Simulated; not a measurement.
**Geometry relaxation of C2H7NO (part 1 of 2)**

System: C2H7NO, SMILES CN.C=O.
Method: RKS PBE0-D4/def2-TZVP.

Figures and captions count atoms from 1; the log counts them from 0 in places.

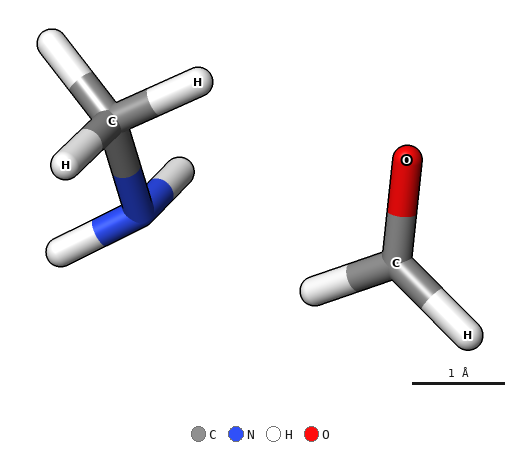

The starting structure (stick view, seen at a tilt). Bond lengths as drawn: C–H 1.11 to 1.13 Å, C–N 1.46 Å, C–O 1.21 Å and H–N 1.03 Å.

## Input
```yaml
crystal:
  periodic: [false, false, false]
  atoms:
    - {symbol: C, position_ang: [0.613087, -0.082518, -1.250851]}
    - {symbol: N, position_ang: [-0.760836, 0.340733, -0.973632]}
    - {symbol: H, position_ang: [0.781916, -0.584166, -2.236190]}
    - {symbol: H, position_ang: [0.949232, -0.770479, -0.448567]}
    - {symbol: H, position_ang: [1.286122, 0.799039, -1.214159]}
    - {symbol: H, position_ang: [-1.394923, -0.465954, -1.041692]}
    - {symbol: H, position_ang: [-1.083046, 1.003519, -1.690346]}
    - {symbol: C, position_ang: [-0.103028, -0.054279, 2.212849]}
    - {symbol: O, position_ang: [0.715452, -0.939156, 2.060841]}
    - {symbol: H, position_ang: [-0.396345, 0.306984, 3.247400]}
    - {symbol: H, position_ang: [-0.607633, 0.446076, 1.334448]}
basis:
  gaussian: {orbitals: def2-TZVP}
hamiltonian: {xc: pbe0, dispersion: d4}
relax: {f_tol: 0.005, max_steps: 200}
```

Run on 4 threads of Arm Neoverse V1, 23 GiB of memory available, shared host.

Launched with:
```bash
dft run in.yaml --threads 4 --pin off --events-out ev --progress --plain --max-ram 9574MiB
```

## Output
```
Functional definition: PBE0
  name "PBE0"
  cite "Adamo & Barone, J. Chem. Phys. 110, 6158 (1999) doi:10.1063/1.478522"
  cite "Perdew, Burke & Ernzerhof, Phys. Rev. Lett. 77, 3865 (1996) doi:10.1103/PhysRevLett.77.3865"
  parent pbe
  parameter a = 0.25
  parameter kappa = 0.804
  parameter beta = 0.06672455060314922
  exchange = (1 - a)*pbe_x(kappa = kappa, mu = beta*pi^2/3) + a*exact_x
  correlation = pbe_c(beta = beta)
974 factors; their error is unknown
mean field evaluation 1: about -5711.4069 eV, gradient 6.5e1 eV
mean field evaluation 2: about -5701.7676 eV, gradient 9.5e1 eV
mean field evaluation 4: about -5719.7296 eV, gradient 5.8e0 eV
mean field evaluation 8: about -5719.7839 eV, gradient 4.9e-1 eV
mean field evaluation 16: about -5719.7842 eV, gradient 2.6e-5 eV
mean field -5719.78417986 eV, -210.1981916007 hartree, gradient 2.6e-5 eV, S^2 0.000000; 0 other end points of the search recorded, 0 dependent functions left out
the calculation of the forces begins
reference -5719.78421092 eV, -210.1981927422 hartree; 17, 17 occupied and 149, 149 virtual orbitals, 974 factors
relax step   1: F+E_penalty+E_count = -5719.89261498 eV  Δ(F+E_penalty+E_count) = +0.000e0 eV  max|allowed force component| = 9.745e-1 eV/Å  Δτ_max = 0.0000 Å  (28 SCF iters, accepted)
these checks for a lower state are left out or cut short: starts, cluster_reference, orbital_swaps, neighbouring_geometries, increment
974 factors; their error is unknown
mean field -5719.83755109 eV, -210.2001529573 hartree, gradient 1.2e-5 eV, S^2 0.000000; 0 other end points of the search recorded, 0 dependent functions left out
the calculation of the forces begins
reference -5719.83758255 eV, -210.2001541136 hartree; 17, 17 occupied and 149, 149 virtual orbitals, 974 factors
relax step   2: F+E_penalty+E_count = -5719.93979404 eV  Δ(F+E_penalty+E_count) = -4.718e-2 eV  max|allowed force component| = 5.435e-1 eV/Å  Δτ_max = 0.1861 Å  (33 SCF iters, accepted)
[... from here on the SCF iterations and repeated set-up lines of each step are left out, up to the last step ...]
relax step   3: F+E_penalty+E_count = -5719.77205214 eV  Δ(F+E_penalty+E_count) = +1.677e-1 eV  max|allowed force component| = 2.162e0 eV/Å  Δτ_max = 0.1458 Å  (33 SCF iters, rejected (line search))
relax step   4: F+E_penalty+E_count = -5719.95384676 eV  Δ(F+E_penalty+E_count) = -1.405e-2 eV  max|allowed force component| = 1.412e-1 eV/Å  Δτ_max = 0.0729 Å  (33 SCF iters, accepted)
relax step   5: F+E_penalty+E_count = -5719.95500302 eV  Δ(F+E_penalty+E_count) = -1.156e-3 eV  max|allowed force component| = 1.339e-1 eV/Å  Δτ_max = 0.0302 Å  (33 SCF iters, accepted)
relax step   6: F+E_penalty+E_count = -5719.95473624 eV  Δ(F+E_penalty+E_count) = +2.668e-4 eV  max|allowed force component| = 1.610e-1 eV/Å  Δτ_max = 0.0957 Å  (32 SCF iters, rejected (line search))
relax step   7: F+E_penalty+E_count = -5719.95617128 eV  Δ(F+E_penalty+E_count) = -1.168e-3 eV  max|allowed force component| = 9.601e-2 eV/Å  Δτ_max = 0.0460 Å  (33 SCF iters, accepted)
relax step   8: F+E_penalty+E_count = -5719.95679492 eV  Δ(F+E_penalty+E_count) = -6.236e-4 eV  max|allowed force component| = 6.432e-3 eV/Å  Δτ_max = 0.0355 Å  (33 SCF iters, accepted)
relax step   9: F+E_penalty+E_count = -5719.95692474 eV  Δ(F+E_penalty+E_count) = -1.298e-4 eV  max|allowed force component| = 7.616e-2 eV/Å  Δτ_max = 0.0396 Å  (31 SCF iters, accepted)
relax step  10: F+E_penalty+E_count = -5719.95197940 eV  Δ(F+E_penalty+E_count) = +4.945e-3 eV  max|allowed force component| = 3.909e-1 eV/Å  Δτ_max = 0.1051 Å  (32 SCF iters, rejected (line search))
relax step  11: F+E_penalty+E_count = -5719.95707356 eV  Δ(F+E_penalty+E_count) = -1.488e-4 eV  max|allowed force component| = 4.536e-2 eV/Å  Δτ_max = 0.0175 Å  (34 SCF iters, accepted)
relax step  12: F+E_penalty+E_count = -5719.95703651 eV  Δ(F+E_penalty+E_count) = +3.705e-5 eV  max|allowed force component| = 1.232e-1 eV/Å  Δτ_max = 0.0831 Å  (32 SCF iters, rejected (line search))
relax step  13: F+E_penalty+E_count = -5719.95721103 eV  Δ(F+E_penalty+E_count) = -1.375e-4 eV  max|allowed force component| = 2.847e-2 eV/Å  Δτ_max = 0.0408 Å  (32 SCF iters, accepted)
relax step  14: F+E_penalty+E_count = -5719.95294912 eV  Δ(F+E_penalty+E_count) = +4.262e-3 eV  max|allowed force component| = 3.232e-1 eV/Å  Δτ_max = 0.0418 Å  (33 SCF iters, rejected (line search))
relax step  15: F+E_penalty+E_count = -5719.95727152 eV  Δ(F+E_penalty+E_count) = -6.049e-5 eV  max|allowed force component| = 1.979e-2 eV/Å  Δτ_max = 0.0089 Å  (35 SCF iters, accepted)
relax step  16: F+E_penalty+E_count = -5719.95729321 eV  Δ(F+E_penalty+E_count) = -2.168e-5 eV  max|allowed force component| = 3.591e-2 eV/Å  Δτ_max = 0.0208 Å  (33 SCF iters, accepted)
relax step  17: F+E_penalty+E_count = -5719.95731981 eV  Δ(F+E_penalty+E_count) = -2.660e-5 eV  max|allowed force component| = 2.556e-2 eV/Å  Δτ_max = 0.0050 Å  (35 SCF iters, accepted)
relax step  18: F+E_penalty+E_count = -5719.95732603 eV  Δ(F+E_penalty+E_count) = -6.215e-6 eV  max|allowed force component| = 2.967e-2 eV/Å  Δτ_max = 0.0034 Å  (35 SCF iters, accepted)
relax step  19: F+E_penalty+E_count = -5719.95733421 eV  Δ(F+E_penalty+E_count) = -8.186e-6 eV  max|allowed force component| = 3.656e-2 eV/Å  Δτ_max = 0.0065 Å  (34 SCF iters, accepted)
relax step  20: F+E_penalty+E_count = -5719.95734484 eV  Δ(F+E_penalty+E_count) = -1.062e-5 eV  max|allowed force component| = 3.544e-2 eV/Å  Δτ_max = 0.0045 Å  (35 SCF iters, accepted)
relax step  21: F+E_penalty+E_count = -5719.95736411 eV  Δ(F+E_penalty+E_count) = -1.927e-5 eV  max|allowed force component| = 2.770e-2 eV/Å  Δτ_max = 0.0091 Å  (33 SCF iters, accepted)
relax step  22: F+E_penalty+E_count = -5719.95737452 eV  Δ(F+E_penalty+E_count) = -1.041e-5 eV  max|allowed force component| = 1.428e-2 eV/Å  Δτ_max = 0.0052 Å  (35 SCF iters, accepted)
relax step  23: F+E_penalty+E_count = -5719.95739529 eV  Δ(F+E_penalty+E_count) = -2.077e-5 eV  max|allowed force component| = 3.096e-2 eV/Å  Δτ_max = 0.0183 Å  (33 SCF iters, accepted)
relax step  24: F+E_penalty+E_count = -5719.95344003 eV  Δ(F+E_penalty+E_count) = +3.955e-3 eV  max|allowed force component| = 5.131e-1 eV/Å  Δτ_max = 0.0976 Å  (32 SCF iters, rejected (line search))
relax step  25: F+E_penalty+E_count = -5719.95741387 eV  Δ(F+E_penalty+E_count) = -1.859e-5 eV  max|allowed force component| = 3.190e-3 eV/Å  Δτ_max = 0.0058 Å  (34 SCF iters, accepted)
relax step  26: F+E_penalty+E_count = -5719.95739752 eV  Δ(F+E_penalty+E_count) = +1.635e-5 eV  max|allowed force component| = 2.452e-2 eV/Å  Δτ_max = 0.0220 Å  (33 SCF iters, rejected (line search))
relax step  27: F+E_penalty+E_count = -5719.95742548 eV  Δ(F+E_penalty+E_count) = -1.160e-5 eV  max|allowed force component| = 1.033e-2 eV/Å  Δτ_max = 0.0109 Å  (34 SCF iters, accepted)
relax step  28: F+E_penalty+E_count = -5719.95742811 eV  Δ(F+E_penalty+E_count) = -2.639e-6 eV  max|allowed force component| = 5.192e-2 eV/Å  Δτ_max = 0.0422 Å  (32 SCF iters, accepted)
relax step  29: F+E_penalty+E_count = -5719.95744777 eV  Δ(F+E_penalty+E_count) = -1.965e-5 eV  max|allowed force component| = 1.259e-2 eV/Å  Δτ_max = 0.0167 Å  (33 SCF iters, accepted)
relax step  30: F+E_penalty+E_count = -5719.95746323 eV  Δ(F+E_penalty+E_count) = -1.546e-5 eV  max|allowed force component| = 1.651e-2 eV/Å  Δτ_max = 0.0163 Å  (34 SCF iters, accepted)
relax step  31: F+E_penalty+E_count = -5719.95715573 eV  Δ(F+E_penalty+E_count) = +3.075e-4 eV  max|allowed force component| = 1.847e-1 eV/Å  Δτ_max = 0.0720 Å  (32 SCF iters, rejected (line search))
relax step  32: F+E_penalty+E_count = -5719.95699947 eV  Δ(F+E_penalty+E_count) = +4.638e-4 eV  max|allowed force component| = 1.371e-1 eV/Å  Δτ_max = 0.0297 Å  (33 SCF iters, rejected (line search))
relax step  33: F+E_penalty+E_count = -5719.95748831 eV  Δ(F+E_penalty+E_count) = -2.509e-5 eV  max|allowed force component| = 1.471e-2 eV/Å  Δτ_max = 0.0144 Å  (34 SCF iters, accepted)
relax step  34: F+E_penalty+E_count = -5719.95750298 eV  Δ(F+E_penalty+E_count) = -1.466e-5 eV  max|allowed force component| = 2.825e-2 eV/Å  Δτ_max = 0.0195 Å  (34 SCF iters, accepted)
relax step  35: F+E_penalty+E_count = -5719.95750669 eV  Δ(F+E_penalty+E_count) = -3.711e-6 eV  max|allowed force component| = 2.143e-2 eV/Å  Δτ_max = 0.0010 Å  (35 SCF iters, accepted)
relax step  36: F+E_penalty+E_count = -5719.95752342 eV  Δ(F+E_penalty+E_count) = -1.673e-5 eV  max|allowed force component| = 1.471e-2 eV/Å  Δτ_max = 0.0059 Å  (35 SCF iters, accepted)
relax step  37: F+E_penalty+E_count = -5719.95753857 eV  Δ(F+E_penalty+E_count) = -1.514e-5 eV  max|allowed force component| = 2.021e-2 eV/Å  Δτ_max = 0.0121 Å  (34 SCF iters, accepted)
relax step  38: F+E_penalty+E_count = -5719.94630260 eV  Δ(F+E_penalty+E_count) = +1.124e-2 eV  max|allowed force component| = 1.021e0 eV/Å  Δτ_max = 0.1952 Å  (38 SCF iters, rejected (line search))
relax step  39: F+E_penalty+E_count = -5719.95754378 eV  Δ(F+E_penalty+E_count) = -5.217e-6 eV  max|allowed force component| = 2.006e-2 eV/Å  Δτ_max = 0.0030 Å  (35 SCF iters, accepted)
relax step  40: F+E_penalty+E_count = -5719.95628591 eV  Δ(F+E_penalty+E_count) = +1.258e-3 eV  max|allowed force component| = 2.991e-1 eV/Å  Δτ_max = 0.0958 Å  (32 SCF iters, rejected (line search))
relax step  41: F+E_penalty+E_count = -5719.95756576 eV  Δ(F+E_penalty+E_count) = -2.197e-5 eV  max|allowed force component| = 8.484e-3 eV/Å  Δτ_max = 0.0047 Å  (35 SCF iters, accepted)
relax step  42: F+E_penalty+E_count = -5719.95414335 eV  Δ(F+E_penalty+E_count) = +3.422e-3 eV  max|allowed force component| = 2.760e-1 eV/Å  Δτ_max = 0.0487 Å  (32 SCF iters, rejected (line search))
relax step  43: F+E_penalty+E_count = -5719.95759660 eV  Δ(F+E_penalty+E_count) = -3.085e-5 eV  max|allowed force component| = 6.329e-3 eV/Å  Δτ_max = 0.0115 Å  (34 SCF iters, accepted)
relax step  44: F+E_penalty+E_count = -5719.95748706 eV  Δ(F+E_penalty+E_count) = +1.095e-4 eV  max|allowed force component| = 5.543e-2 eV/Å  Δτ_max = 0.0245 Å  (33 SCF iters, rejected (line search))
relax step  45: F+E_penalty+E_count = -5719.95761603 eV  Δ(F+E_penalty+E_count) = -1.942e-5 eV  max|allowed force component| = 1.188e-2 eV/Å  Δτ_max = 0.0120 Å  (34 SCF iters, accepted)
relax step  46: F+E_penalty+E_count = -5719.95763147 eV  Δ(F+E_penalty+E_count) = -1.544e-5 eV  max|allowed force component| = 2.024e-2 eV/Å  Δτ_max = 0.0067 Å  (34 SCF iters, accepted)
relax step  47: F+E_penalty+E_count = -5719.95766735 eV  Δ(F+E_penalty+E_count) = -3.588e-5 eV  max|allowed force component| = 5.202e-2 eV/Å  Δτ_max = 0.0183 Å  (33 SCF iters, accepted)
relax step  48: F+E_penalty+E_count = -5719.95768604 eV  Δ(F+E_penalty+E_count) = -1.869e-5 eV  max|allowed force component| = 1.158e-1 eV/Å  Δτ_max = 0.0275 Å  (33 SCF iters, accepted)
relax step  49: F+E_penalty+E_count = -5719.95734893 eV  Δ(F+E_penalty+E_count) = +3.371e-4 eV  max|allowed force component| = 1.211e-1 eV/Å  Δτ_max = 0.0401 Å  (33 SCF iters, rejected (line search))
relax step  50: F+E_penalty+E_count = -5719.95781086 eV  Δ(F+E_penalty+E_count) = -1.248e-4 eV  max|allowed force component| = 4.316e-2 eV/Å  Δτ_max = 0.0145 Å  (34 SCF iters, accepted)
relax step  51: F+E_penalty+E_count = -5719.95788154 eV  Δ(F+E_penalty+E_count) = -7.067e-5 eV  max|allowed force component| = 3.947e-2 eV/Å  Δτ_max = 0.0206 Å  (33 SCF iters, accepted)
relax step  52: F+E_penalty+E_count = -5719.95797385 eV  Δ(F+E_penalty+E_count) = -9.231e-5 eV  max|allowed force component| = 7.072e-2 eV/Å  Δτ_max = 0.0308 Å  (32 SCF iters, accepted)
relax step  53: F+E_penalty+E_count = -5719.95807280 eV  Δ(F+E_penalty+E_count) = -9.895e-5 eV  max|allowed force component| = 7.060e-2 eV/Å  Δτ_max = 0.0206 Å  (33 SCF iters, accepted)
relax step  54: F+E_penalty+E_count = -5719.95817117 eV  Δ(F+E_penalty+E_count) = -9.836e-5 eV  max|allowed force component| = 5.497e-2 eV/Å  Δτ_max = 0.0189 Å  (32 SCF iters, accepted)
relax step  55: F+E_penalty+E_count = -5719.95831629 eV  Δ(F+E_penalty+E_count) = -1.451e-4 eV  max|allowed force component| = 6.494e-2 eV/Å  Δτ_max = 0.0350 Å  (33 SCF iters, accepted)
relax step  56: F+E_penalty+E_count = -5719.95737857 eV  Δ(F+E_penalty+E_count) = +9.377e-4 eV  max|allowed force component| = 2.198e-1 eV/Å  Δτ_max = 0.0747 Å  (32 SCF iters, rejected (line search))
relax step  57: F+E_penalty+E_count = -5719.95888221 eV  Δ(F+E_penalty+E_count) = -5.659e-4 eV  max|allowed force component| = 4.218e-2 eV/Å  Δτ_max = 0.0226 Å  (33 SCF iters, accepted)
relax step  58: F+E_penalty+E_count = -5719.95910833 eV  Δ(F+E_penalty+E_count) = -2.261e-4 eV  max|allowed force component| = 2.803e-1 eV/Å  Δτ_max = 0.0786 Å  (32 SCF iters, accepted)
relax step  59: F+E_penalty+E_count = -5719.95389650 eV  Δ(F+E_penalty+E_count) = +5.212e-3 eV  max|allowed force component| = 6.493e-1 eV/Å  Δτ_max = 0.0772 Å  (32 SCF iters, rejected (line search))
relax step  60: F+E_penalty+E_count = -5719.96096302 eV  Δ(F+E_penalty+E_count) = -1.855e-3 eV  max|allowed force component| = 8.248e-2 eV/Å  Δτ_max = 0.0385 Å  (33 SCF iters, accepted)
relax step  61: F+E_penalty+E_count = -5719.96243316 eV  Δ(F+E_penalty+E_count) = -1.470e-3 eV  max|allowed force component| = 1.077e-1 eV/Å  Δτ_max = 0.0586 Å  (32 SCF iters, accepted)
relax step  62: F+E_penalty+E_count = -5719.96464849 eV  Δ(F+E_penalty+E_count) = -2.215e-3 eV  max|allowed force component| = 1.722e-1 eV/Å  Δτ_max = 0.0879 Å  (32 SCF iters, accepted)
relax step  63: F+E_penalty+E_count = -5719.96477066 eV  Δ(F+E_penalty+E_count) = -1.222e-4 eV  max|allowed force component| = 5.548e-1 eV/Å  Δτ_max = 0.1317 Å  (30 SCF iters, accepted)
relax step  64: F+E_penalty+E_count = -5719.97164911 eV  Δ(F+E_penalty+E_count) = -6.878e-3 eV  max|allowed force component| = 1.284e-1 eV/Å  Δτ_max = 0.0925 Å  (31 SCF iters, accepted)
relax step  65: F+E_penalty+E_count = -5719.97223359 eV  Δ(F+E_penalty+E_count) = -5.845e-4 eV  max|allowed force component| = 9.359e-2 eV/Å  Δτ_max = 0.0139 Å  (34 SCF iters, accepted)
relax step  66: F+E_penalty+E_count = -5719.92400604 eV  Δ(F+E_penalty+E_count) = +4.823e-2 eV  max|allowed force component| = 1.345e0 eV/Å  Δτ_max = 0.1976 Å  (32 SCF iters, rejected (line search))
relax step  67: F+E_penalty+E_count = -5719.97546461 eV  Δ(F+E_penalty+E_count) = -3.231e-3 eV  max|allowed force component| = 6.128e-2 eV/Å  Δτ_max = 0.0988 Å  (32 SCF iters, accepted)
relax step  68: F+E_penalty+E_count = -5719.97662783 eV  Δ(F+E_penalty+E_count) = -1.163e-3 eV  max|allowed force component| = 3.114e-1 eV/Å  Δτ_max = 0.0976 Å  (32 SCF iters, accepted)
relax step  69: F+E_penalty+E_count = -5719.96779050 eV  Δ(F+E_penalty+E_count) = +8.837e-3 eV  max|allowed force component| = 2.967e-1 eV/Å  Δτ_max = 0.1465 Å  (32 SCF iters, rejected (line search))
relax step  70: F+E_penalty+E_count = -5719.97979248 eV  Δ(F+E_penalty+E_count) = -3.165e-3 eV  max|allowed force component| = 5.340e-2 eV/Å  Δτ_max = 0.0731 Å  (33 SCF iters, accepted)
relax step  71: F+E_penalty+E_count = -5719.97831921 eV  Δ(F+E_penalty+E_count) = +1.473e-3 eV  max|allowed force component| = 2.484e-1 eV/Å  Δτ_max = 0.0680 Å  (33 SCF iters, rejected (line search))
relax step  72: F+E_penalty+E_count = -5719.98071542 eV  Δ(F+E_penalty+E_count) = -9.229e-4 eV  max|allowed force component| = 3.394e-2 eV/Å  Δτ_max = 0.0340 Å  (33 SCF iters, accepted)
relax step  73: F+E_penalty+E_count = -5719.98136362 eV  Δ(F+E_penalty+E_count) = -6.482e-4 eV  max|allowed force component| = 4.487e-2 eV/Å  Δτ_max = 0.0359 Å  (33 SCF iters, accepted)
relax step  74: F+E_penalty+E_count = -5719.97466698 eV  Δ(F+E_penalty+E_count) = +6.697e-3 eV  max|allowed force component| = 4.918e-1 eV/Å  Δτ_max = 0.0537 Å  (33 SCF iters, rejected (line search))
relax step  75: F+E_penalty+E_count = -5719.98194652 eV  Δ(F+E_penalty+E_count) = -5.829e-4 eV  max|allowed force component| = 1.471e-2 eV/Å  Δτ_max = 0.0268 Å  (34 SCF iters, accepted)
relax step  76: F+E_penalty+E_count = -5719.98231249 eV  Δ(F+E_penalty+E_count) = -3.660e-4 eV  max|allowed force component| = 1.362e-2 eV/Å  Δτ_max = 0.0281 Å  (34 SCF iters, accepted)
relax step  77: F+E_penalty+E_count = -5719.98266620 eV  Δ(F+E_penalty+E_count) = -3.537e-4 eV  max|allowed force component| = 2.796e-2 eV/Å  Δτ_max = 0.0405 Å  (33 SCF iters, accepted)
relax step  78: F+E_penalty+E_count = -5719.98279930 eV  Δ(F+E_penalty+E_count) = -1.331e-4 eV  max|allowed force component| = 3.947e-2 eV/Å  Δτ_max = 0.0325 Å  (34 SCF iters, accepted)
relax step  79: F+E_penalty+E_count = -5719.98280119 eV  Δ(F+E_penalty+E_count) = -1.890e-6 eV  max|allowed force component| = 4.829e-2 eV/Å  Δτ_max = 0.0172 Å  (34 SCF iters, accepted)
relax step  80: F+E_penalty+E_count = -5719.98141043 eV  Δ(F+E_penalty+E_count) = +1.391e-3 eV  max|allowed force component| = 2.209e-1 eV/Å  Δτ_max = 0.0777 Å  (33 SCF iters, rejected (line search))
```

The PBE0-D4/def2-TZVP relaxation behind this (11 atoms in its input) needed 2.4 min (wall time) on 4 threads of Arm Neoverse V1. The machine was shared, so the time is rough. The program was a development build.
